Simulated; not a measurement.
**Geometry relaxation of GdAl (part 1 of 7)**

GdAl (disordered cell, 18 atoms in the cell), computed with DFT PBE, scalar-relativistic, plane waves, PAW, spin-polarised.

The structure derives from a Materials Project entry. It belongs to a series of runs on one base structure; here: the quenched cell relaxed, volume free. Figures and captions count atoms from 1; the log counts them from 0 in places.

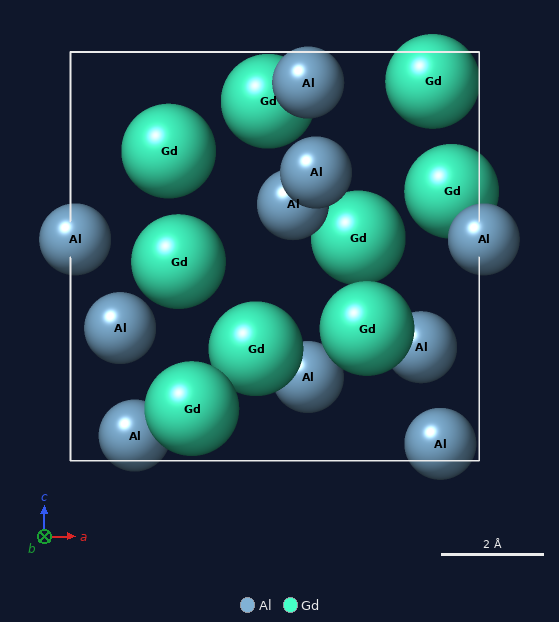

The structure as given in the input (spheres-only view of the cell of the calculation, along the b axis). An atom can appear more than once, as a periodic image.

Summary:

```csv
quantity,value
outcome,converged
electrons treated,189
free energy,−88834.4216 eV
Fermi energy,9.914 eV
gap on the k-point mesh,0.17 eV
net moment of the cell,65.02 μB
integrated absolute moment,66.02 μB
pressure,−0.04 GPa
final volume,466.65 Å³
largest force (length of the vector) at the end,0.030 eV/Å
hardware,"8 threads of Arm Neoverse V1, 24 GiB of memory available, shared host"
wall time,3.1 min (CPU time 23 min)
peak memory,0.94 GiB
```

Notes:

The k-point mesh is coarse (a preliminary or cheap run), so energies and forces are approximate. The electronic state found may not be the lowest one. So coarse a mesh can miss the band edges, so the true gap of this method can be much smaller, or zero.

Input file:
```yaml
crystal:
  lattice:
    - [8.0802982975, 0.0, 0.0]
    - [0.0, 8.0802982975, 0.0]
    - [0.0, 0.0, 8.0802982975]
  atoms:
    - { symbol: Al, position: [0.0115758979, 0.0750459989, 0.5413814875] }
    - { symbol: Al, position: [0.8582611094, 0.6086596598, 0.2773829727] }
    - { symbol: Al, position: [0.1570687725, 0.6089710257, 0.0612532933] }
    - { symbol: Al, position: [0.6010466172, 0.1221175476, 0.7050872605] }
    - { symbol: Al, position: [0.1216273831, 0.3559714963, 0.3242020237] }
    - { symbol: Al, position: [0.5818490924, 0.3328640324, 0.9251308942] }
    - { symbol: Al, position: [0.5811851184, 0.8236502452, 0.2045110615] }
    - { symbol: Al, position: [0.544588628, 0.4804184267, 0.6274748541] }
    - { symbol: Al, position: [0.9052396232, 0.3601995197, 0.0409818609] }
    - { symbol: Gd, position: [0.8863934847, 0.935084436, 0.9278737223], spin: 7.77 }
    - { symbol: Gd, position: [0.4538342686, 0.4722038035, 0.2736550662], spin: 7.77 }
    - { symbol: Gd, position: [0.7044458141, 0.8058092942, 0.5449085342], spin: 7.77 }
    - { symbol: Gd, position: [0.2403980971, 0.281491794, 0.7573634104], spin: 7.77 }
    - { symbol: Gd, position: [0.264492377, 0.8113652727, 0.4869044479], spin: 7.77 }
    - { symbol: Gd, position: [0.297049946, 0.0521696575, 0.1271596865], spin: 7.77 }
    - { symbol: Gd, position: [0.4839895516, 0.692991421, 0.8793556137], spin: 7.77 }
    - { symbol: Gd, position: [0.725711333, 0.173476658, 0.3231948595], spin: 7.77 }
    - { symbol: Gd, position: [0.9329005218, 0.5240088863, 0.6588773037], spin: 7.77 }
basis:
  ecutwfc: 420
kpoints:
  mp_grid: { grid: [1, 1, 1] }
hamiltonian:
  xc: pbe
scf:
  occupations: { method: gaussian, width: 0.05 }
  lower_state_search: "off"
output:
  forces: true
  stress: true
  eigenvalues: true
  populations: true
magnetization:
  spin_polarized: true
relax:
  adjacent_minimum: "off"
  f_tol: 0.05
  max_steps: 45
  cell: { stress_tol: 0.3, fix: [shape] }
```

Launched with:
```bash
dft run input.yaml --threads 8 --pin off --max-ram 14336MiB --backend cpu --events-out ev --progress --plain --runs-dir out
```

The program's output:
```
Gd: projections on atomic orbitals take those of the free atom [Kr 4d10] 4f7 5s2 5p6 5d1 6s2, of charge +0.00 (hamiltonian.pseudopotentials.projection_atoms); the dataset's partial waves leave at most 2.5e-4 of an orbital's norm unspanned inside its sphere
Engine: dft, aarch64-unknown-linux-gnu
Pseudopotentials: kind: paw
Pseudopotential: Al, paw, valence charge 3, recommended cutoff 420 eV (normal), Al.paw
Pseudopotential: Gd, paw, valence charge 18, recommended cutoff 420 eV (normal), Gd.paw
Functional definition: PBE
  parameter kappa = 0.804
  parameter beta = 0.06672455060314922
  exchange = pbe_x(kappa = kappa, mu = beta*pi^2/3)
  correlation = pbe_c(beta = beta)
Crystal: 18 atoms, lattice volume = 527.573 Å³
Basis set: ecut = 420 eV, 10395 PW (Γ), exchange–correlation on 120×120×120 points (8 copies of the dense FFT grid, shifted against one another)
Bands: 156, of which v1, the nominal top of the filled ones, is band 95 counted from 1 (94 counted from 0)
Symmetry: 1 space group operations
Space group: P1 (ITA 1), of the structure as read, at distance tolerance 8.1e-5 Å
Magnetic group: BNS 1.1 (UNI 1), of the structure as read, at distance tolerance 8.1e-5 Å
k-points: 1
Non-local potential: Al, projectors of the file, l = 0: 2, l = 1: 2, l = 2: 1
Non-local potential: Gd, projectors of the file, l = 0: 3, l = 1: 2, l = 2: 2, l = 3: 3
PAW form: soft (Blöchl's): semilocal exchange-correlation on the pseudo side does not see the compensation charge
PAW one-centre angular grid: Al, 110 points (default); XC on 64 Gauss nodes
PAW one-centre angular grid: Gd, 590 points (default); XC on 64 Gauss nodes
Initial density: superposition of atomic densities (chi_scale 0.1, normalization cell)
Starting moments: Σ|m| = 69.93 μB on 9 of 18 sites
Initial wavefunctions: pseudopotential atomic-orbital guess
Functional: x = pbe(κ = 0.804, μ = 0.2195149727645171), c = pbe(β = 0.06672455060314922)
SCF iter   1: F=—  HF=-88809.117965 eV  |F-HF|=—  |Δ(HF+E_count)|=         —  Δρ=2.04e-1 (↑1.59e-1 ↓2.04e-1)  dr2=3.05e1  dr2_m=1.58e2  M=70.727 μB ∫|m|=71.386 μB  β_m=1.00  ethr=3.10e-3  ⟨swp⟩=7.0  Hψ=1253  notcnv=0  defer=2
preconditioner: auto → Resta (q_TF=auto, 2.299 Å⁻¹)  ε∞=8.5  [insulator: Δε(μ)=0.077 eV  Ē_g=7.018 eV  σ=0.050 eV  W_gap=0.73  n_scr=92 (ndim 8)  ℏωp=19.3 eV  f_vac=0.000  D(μ)=13.10/eV (n_scr^D=80)  ε∞_Penn≈8.5]
spin=Collinear: Resta preconditioning applied to the charge; magnetization (m = ρ↑ − ρ↓) channel mixes plain (no charge-response kernel on spin).
SCF iter   2: F=—  HF=-88781.052230 eV  |F-HF|=—  |Δ(HF+E_count)|=    2.81e1  Δρ=1.02e-1 (↑1.65e-2 ↓1.02e-1)  dr2=6.53e1  dr2_m=1.27e1  M=61.312 μB ∫|m|=62.097 μB  β_m=0.08  ethr=3.10e-3  ⟨swp⟩=3.0  Hψ=707  notcnv=0  defer=43
Mixer restart at iter 2: flushing history
preconditioner: auto → Kerker (q_TF=auto, 2.299 Å⁻¹)  [metal: Δε(μ)=0.011 eV  Ē_g=4.373 eV  σ=0.050 eV  W_gap=0.12  n_scr=92 (ndim 8)  ℏωp=17.5 eV  f_vac=0.000  D(μ)=134.77/eV (n_scr^D=2800)]
spin=Collinear: Kerker preconditioning applied to the charge; magnetization (m = ρ↑ − ρ↓) channel mixes plain (no charge-response kernel on spin).
SCF iter   3: F=—  HF=-88787.985724 eV  |F-HF|=—  |Δ(HF+E_count)|=    6.93e0  Δρ=6.45e-2 (↑1.21e-2 ↓6.45e-2)  dr2=4.05e1  dr2_m=4.92e0  M=64.983 μB ∫|m|=65.932 μB  β_m=0.01  ethr=3.10e-3  ⟨swp⟩=3.0  Hψ=486  notcnv=0  defer=50
Mixer restart at iter 3: flushing history
SCF iter   4: F=—  HF=-88788.985851 eV  |F-HF|=—  |Δ(HF+E_count)|=    1.00e0  Δρ=2.88e-2 (↑1.18e-2 ↓2.88e-2)  dr2=1.58e1  dr2_m=9.48e-1  M=65.217 μB ∫|m|=66.317 μB  β_m=0.08  ethr=3.10e-3  ⟨swp⟩=2.0  Hψ=398  notcnv=0  defer=48
Mixer restart at iter 4: flushing history
SCF iter   5: F=—  HF=-88795.681305 eV  |F-HF|=—  |Δ(HF+E_count)|=    6.70e0  Δρ=2.47e-2 (↑1.01e-2 ↓2.47e-2)  dr2=9.29e0  dr2_m=7.80e-1  M=66.763 μB ∫|m|=67.886 μB  β_m=0.05  ethr=3.10e-3  ⟨swp⟩=1.5  Hψ=320  notcnv=0  defer=48
Mixer restart at iter 5: flushing history
SCF iter   6: F=—  HF=-88799.390387 eV  |F-HF|=—  |Δ(HF+E_count)|=    3.71e0  Δρ=2.34e-2 (↑9.63e-3 ↓2.34e-2)  dr2=8.38e0  dr2_m=7.23e-1  M=66.929 μB ∫|m|=68.084 μB  β_m=0.09  ethr=3.10e-3  ⟨swp⟩=2.0  Hψ=376  notcnv=0  defer=43
Mixer restart at iter 6: flushing history
SCF iter   7: F=—  HF=-88804.969624 eV  |F-HF|=—  |Δ(HF+E_count)|=    5.58e0  Δρ=2.06e-2 (↑9.02e-3 ↓2.06e-2)  dr2=6.48e0  dr2_m=5.99e-1  M=66.949 μB ∫|m|=68.111 μB  β_m=0.16  ethr=3.10e-3  ⟨swp⟩=1.5  Hψ=334  notcnv=0  defer=43
Mixer restart at iter 7: flushing history
SCF iter   8: F=—  HF=-88812.204102 eV  |F-HF|=—  |Δ(HF+E_count)|=    7.23e0  Δρ=1.54e-2 (↑8.13e-3 ↓1.54e-2)  dr2=3.92e0  dr2_m=3.64e-1  M=66.919 μB ∫|m|=68.050 μB  β_m=0.25  ethr=3.10e-3  ⟨swp⟩=1.5  Hψ=378  notcnv=0  defer=43
Mixer restart at iter 8: flushing history
SCF iter   9: F=—  HF=-88819.482624 eV  |F-HF|=—  |Δ(HF+E_count)|=    7.28e0  Δρ=1.16e-2 (↑6.65e-3 ↓1.16e-2)  dr2=2.40e0  dr2_m=2.02e-1  M=66.874 μB ∫|m|=67.986 μB  β_m=0.30  ethr=2.08e-3  ⟨swp⟩=1.5  Hψ=382  notcnv=0  defer=43
SCF iter  10: F=—  HF=-88825.502503 eV  |F-HF|=—  |Δ(HF+E_count)|=    6.02e0  Δρ=2.03e-1 (↑9.62e-3 ↓2.03e-1)  dr2=3.02e2  dr2_m=4.87e1  M=61.599 μB ∫|m|=62.533 μB  β_m=0.03  ethr=1.27e-3  ⟨swp⟩=3.5  Hψ=619  notcnv=0  defer=43
Mixer restart at iter 10: flushing history
SCF iter  11: F=—  HF=-88824.550911 eV  |F-HF|=—  |Δ(HF+E_count)|=   9.52e-1  Δρ=1.61e-2 (↑5.05e-3 ↓1.61e-2)  dr2=2.62e0  dr2_m=3.21e-1  M=66.899 μB ∫|m|=68.027 μB  β_m=0.30  ethr=1.27e-3  ⟨swp⟩=4.0  Hψ=625  notcnv=0  defer=51
SCF iter  12: F=—  HF=-88826.676058 eV  |F-HF|=—  |Δ(HF+E_count)|=    2.13e0  Δρ=5.00e-2 (↑4.88e-3 ↓5.00e-2)  dr2=1.84e1  dr2_m=3.00e0  M=65.075 μB ∫|m|=66.195 μB  β_m=0.30  ethr=1.27e-3  ⟨swp⟩=3.0  Hψ=552  notcnv=0  defer=43
SCF iter  13: F=—  HF=-88827.678176 eV  |F-HF|=—  |Δ(HF+E_count)|=    1.00e0  Δρ=2.01e-2 (↑9.53e-3 ↓2.01e-2)  dr2=1.79e0  dr2_m=9.17e-1  M=66.963 μB ∫|m|=68.129 μB  β_m=0.30  ethr=1.27e-3  ⟨swp⟩=2.5  Hψ=480  notcnv=0  defer=43
SCF iter  14: F=—  HF=-88828.090311 eV  |F-HF|=—  |Δ(HF+E_count)|=   4.12e-1  Δρ=1.77e-2 (↑6.82e-3 ↓1.77e-2)  dr2=2.22e0  dr2_m=5.32e-1  M=66.633 μB ∫|m|=67.713 μB  β_m=0.30  ethr=9.46e-4  ⟨swp⟩=1.5  Hψ=429  notcnv=0  defer=43
SCF iter  15: F=—  HF=-88828.237030 eV  |F-HF|=—  |Δ(HF+E_count)|=   1.47e-1  Δρ=1.29e-2 (↑5.50e-3 ↓1.29e-2)  dr2=1.10e0  dr2_m=2.94e-1  M=66.909 μB ∫|m|=68.011 μB  β_m=0.30  ethr=9.46e-4  ⟨swp⟩=2.5  Hψ=429  notcnv=0  defer=43
Mixer restart at iter 15: flushing history
spin-set hold released at iteration 15 (site moments contracting): the magnetisation degrees of freedom join the quasi-Newton model from the next iteration; the mixer history was flushed
SCF iter  16: F=—  HF=-88828.307372 eV  |F-HF|=—  |Δ(HF+E_count)|=   7.03e-2  Δρ=1.55e-2 (↑4.30e-3 ↓1.55e-2)  dr2=2.03e0  dr2_m=2.70e-1  M=66.064 μB ∫|m|=67.119 μB  β_m=0.27  ethr=5.83e-4  ⟨swp⟩=3.0  Hψ=603  notcnv=0  defer=43
SCF iter  17: F=—  HF=-88828.381901 eV  |F-HF|=—  |Δ(HF+E_count)|=   7.45e-2  Δρ=1.11e-2 (↑3.31e-3 ↓1.11e-2)  dr2=8.33e-1  dr2_m=1.78e-1  M=66.942 μB ∫|m|=68.048 μB  β_m=0.24  ethr=5.83e-4  ⟨swp⟩=3.0  Hψ=441  notcnv=0  defer=43
SCF iter  18: F=—  HF=-88828.405064 eV  |F-HF|=—  |Δ(HF+E_count)|=   2.32e-2  Δρ=1.05e-2 (↑2.38e-3 ↓1.05e-2)  dr2=8.08e-1  dr2_m=1.44e-1  M=66.916 μB ∫|m|=68.012 μB  β_m=0.24  ethr=4.41e-4  ⟨swp⟩=2.5  Hψ=410  notcnv=0  defer=43
SCF iter  19: F=—  HF=-88828.386385 eV  |F-HF|=—  |Δ(HF+E_count)|=   1.87e-2  Δρ=6.77e-3 (↑9.33e-4 ↓6.77e-3)  dr2=3.04e-1  dr2_m=5.81e-2  M=66.956 μB ∫|m|=68.063 μB  β_m=0.26  ethr=4.28e-4  ⟨swp⟩=1.5  Hψ=337  notcnv=0  defer=43
SCF iter  20: F=—  HF=-88828.369171 eV  |F-HF|=—  |Δ(HF+E_count)|=   1.72e-2  Δρ=4.79e-3 (↑6.50e-4 ↓4.79e-3)  dr2=1.49e-1  dr2_m=2.91e-2  M=66.946 μB ∫|m|=68.033 μB  β_m=0.63  ethr=1.61e-4  ⟨swp⟩=1.5  Hψ=337  notcnv=0  defer=43
SCF iter  21: F=—  HF=-88828.361891 eV  |F-HF|=—  |Δ(HF+E_count)|=   7.28e-3  Δρ=3.36e-3 (↑4.05e-4 ↓3.36e-3)  dr2=9.68e-2  dr2_m=1.24e-2  M=66.904 μB ∫|m|=67.969 μB  β_m=0.52  ethr=7.88e-5  ⟨swp⟩=2.0  Hψ=460  notcnv=0  defer=44
SCF iter  22: F=—  HF=-88828.366390 eV  |F-HF|=—  |Δ(HF+E_count)|=   4.50e-3  Δρ=5.83e-3 (↑3.71e-4 ↓5.83e-3)  dr2=2.73e-1  dr2_m=3.79e-2  M=66.780 μB ∫|m|=67.848 μB  β_m=0.35  ethr=5.12e-5  ⟨swp⟩=2.5  Hψ=424  notcnv=0  defer=44  recentre
SCF iter  23: F=—  HF=-88828.368614 eV  |F-HF|=—  |Δ(HF+E_count)|=   2.22e-3  Δρ=8.73e-3 (↑3.14e-4 ↓8.73e-3)  dr2=5.85e-1  dr2_m=9.17e-2  M=66.738 μB ∫|m|=67.794 μB  β_m=0.22  ethr=5.12e-5  ⟨swp⟩=2.0  Hψ=423  notcnv=0  defer=44
SCF iter  24: F=—  HF=-88828.357466 eV  |F-HF|=—  |Δ(HF+E_count)|=   1.11e-2  Δρ=1.20e-3 (↑2.70e-4 ↓1.20e-3)  dr2=1.19e-2  dr2_m=1.71e-3  M=66.926 μB ∫|m|=67.991 μB  β_m=0.32  ethr=5.12e-5  ⟨swp⟩=2.0  Hψ=330  notcnv=0  defer=44
SCF iter  25: F=—  HF=-88828.358280 eV  |F-HF|=—  |Δ(HF+E_count)|=   8.14e-4  Δρ=2.43e-3 (↑1.29e-4 ↓2.43e-3)  dr2=4.63e-2  dr2_m=7.34e-3  M=66.867 μB ∫|m|=67.919 μB  β_m=0.33  ethr=6.27e-6  ⟨swp⟩=2.0  Hψ=399  notcnv=0  defer=44  recentre
SCF iter  26: F=—  HF=-88828.357507 eV  |F-HF|=—  |Δ(HF+E_count)|=   7.73e-4  Δρ=1.30e-3 (↑9.51e-5 ↓1.30e-3)  dr2=1.25e-2  dr2_m=1.98e-3  M=66.866 μB ∫|m|=67.919 μB  β_m=0.36  ethr=6.27e-6  ⟨swp⟩=2.0  Hψ=280  notcnv=0  defer=44
SCF iter  27: F=—  HF=-88828.357215 eV  |F-HF|=—  |Δ(HF+E_count)|=   2.92e-4  Δρ=7.97e-4 (↑6.24e-5 ↓7.97e-4)  dr2=4.95e-3  dr2_m=7.46e-4  M=66.888 μB ∫|m|=67.943 μB  β_m=0.32  ethr=6.27e-6  ⟨swp⟩=1.0  Hψ=264  notcnv=0  defer=44
SCF iter  28: F=—  HF=-88828.357075 eV  |F-HF|=—  |Δ(HF+E_count)|=   1.39e-4  Δρ=4.55e-4 (↑4.68e-5 ↓4.55e-4)  dr2=1.46e-3  dr2_m=2.41e-4  M=66.893 μB ∫|m|=67.949 μB  β_m=0.41  ethr=2.62e-6  ⟨swp⟩=1.0  Hψ=264  notcnv=0  defer=44
SCF iter  29: F=—  HF=-88828.357032 eV  |F-HF|=—  |Δ(HF+E_count)|=   4.32e-5  Δρ=2.01e-4 (↑3.41e-5 ↓2.01e-4)  dr2=3.03e-4  dr2_m=4.38e-5  M=66.900 μB ∫|m|=67.957 μB  β_m=0.44  ethr=7.70e-7  ⟨swp⟩=1.0  Hψ=264  notcnv=0  defer=44
SCF iter  30: F=—  HF=-88828.357036 eV  |F-HF|=—  |Δ(HF+E_count)|=   4.28e-6  Δρ=1.65e-4 (↑2.06e-5 ↓1.65e-4)  dr2=2.04e-4  dr2_m=3.18e-5  M=66.899 μB ∫|m|=67.957 μB  β_m=0.35  ethr=1.60e-7  ⟨swp⟩=1.5  Hψ=278  notcnv=0  defer=44
SCF iter  31: F=—  HF=-88828.357027 eV  |F-HF|=—  |Δ(HF+E_count)|=   9.64e-6  Δρ=7.82e-5 (↑1.65e-5 ↓7.82e-5)  dr2=4.65e-5  dr2_m=6.70e-6  M=66.901 μB ∫|m|=67.959 μB  β_m=0.29  ethr=1.08e-7  ⟨swp⟩=1.0  Hψ=264  notcnv=0  defer=44
SCF iter  32: F=—  HF=-88828.357800 eV  |F-HF|=—  |Δ(HF+E_count)|=   7.73e-4  Δρ=2.53e-5 (↑8.11e-6 ↓2.53e-5)  dr2=6.04e-6  dr2_m=8.30e-7  M=66.902 μB ∫|m|=67.960 μB  β_m=0.35  ethr=2.46e-8  ⟨swp⟩=1.5  Hψ=299  notcnv=0  defer=44
SCF iter  33: F=—  HF=-88828.357801 eV  |F-HF|=—  |Δ(HF+E_count)|=   6.73e-7  Δρ=2.36e-5 (↑6.82e-6 ↓2.36e-5)  dr2=5.23e-6  dr2_m=6.54e-7  M=66.901 μB ∫|m|=67.959 μB  β_m=0.32  ethr=3.20e-9  ⟨swp⟩=2.0  Hψ=337  notcnv=0  defer=44
SCF iter  34: F=—  HF=-88828.357801 eV  |F-HF|=—  |Δ(HF+E_count)|=   1.99e-7  Δρ=1.81e-5 (↑4.64e-6 ↓1.81e-5)  dr2=2.52e-6  dr2_m=4.44e-7  M=66.900 μB ∫|m|=67.958 μB  β_m=0.32  ethr=2.77e-9  ⟨swp⟩=2.0  Hψ=353  notcnv=0  defer=44
SCF iter  35: F=—  HF=-88828.357801 eV  |F-HF|=—  |Δ(HF+E_count)|=   1.19e-8  Δρ=7.84e-6 (↑3.65e-6 ↓7.84e-6)  dr2=6.63e-7  dr2_m=8.77e-8  M=66.901 μB ∫|m|=67.959 μB  β_m=0.35  ethr=1.33e-9  ⟨swp⟩=2.0  Hψ=278  notcnv=0  defer=44
SCF iter  36: F=—  HF=-88828.357801 eV  |F-HF|=—  |Δ(HF+E_count)|=   5.80e-8  Δρ=8.41e-6 (↑2.97e-6 ↓8.41e-6)  dr2=8.06e-7  dr2_m=8.39e-8  M=66.900 μB ∫|m|=67.958 μB  β_m=0.30  ethr=3.51e-10  ⟨swp⟩=2.0  Hψ=365  notcnv=0  defer=44
SCF iter  37: F=—  HF=-88828.357801 eV  |F-HF|=—  |Δ(HF+E_count)|=   1.35e-9  Δρ=5.17e-6 (↑1.93e-6 ↓5.17e-6)  dr2=3.13e-7  dr2_m=3.39e-8  M=66.900 μB ∫|m|=67.958 μB  β_m=0.30  ethr=3.51e-10  ⟨swp⟩=1.0  Hψ=264  notcnv=0  defer=44
SCF iter  38: F=—  HF=-88828.357801 eV  |F-HF|=—  |Δ(HF+E_count)|=   3.80e-9  Δρ=2.64e-6 (↑1.18e-6 ↓2.64e-6)  dr2=1.07e-7  dr2_m=8.08e-9  M=66.900 μB ∫|m|=67.958 μB  β_m=0.25  ethr=1.65e-10  ⟨swp⟩=2.0  Hψ=291  notcnv=0  defer=44
SCF iter  39: F=-88828.357801 eV  HF=-88828.357801 eV  |F-HF|=7.19e-9  |Δ(HF+E_count)|=  4.37e-10  Δρ=1.28e-6 (↑5.56e-7 ↓1.28e-6)  dr2=2.09e-8  dr2_m=2.24e-9  M=66.900 μB ∫|m|=67.958 μB  ethr=5.29e-11  ⟨swp⟩=14.5  Hψ=1684  notcnv=0
SCF 1 converged in 39 iterations: F = -88828.357801 eV  dr2 = 2.09e-8
  greatest PAW one-centre occupation: 1.000 electrons in one spin orbital (limit 2), on the Gd atom at site 14 (counted from 0), in its partial waves of l = 0
relax step   1: F+E_penalty+E_count = -88828.35780085 eV  Δ(F+E_penalty+E_count) = +0.000e0 eV  max|allowed force component| = 1.302e0 eV/Å  Δτ_max = 0.0000 Å  P = -1.786 GPa  Ω = 527.573 Å³  fix = [alpha, beta, gamma, b/a, c/a]  reactions: b/a +0.561, c/a +0.724 GPa; alpha -0.606, beta -1.138, gamma +1.314 GPa/rad  (39 SCF iters, dr2 threshold 1.00e-7 eV, accepted)
```
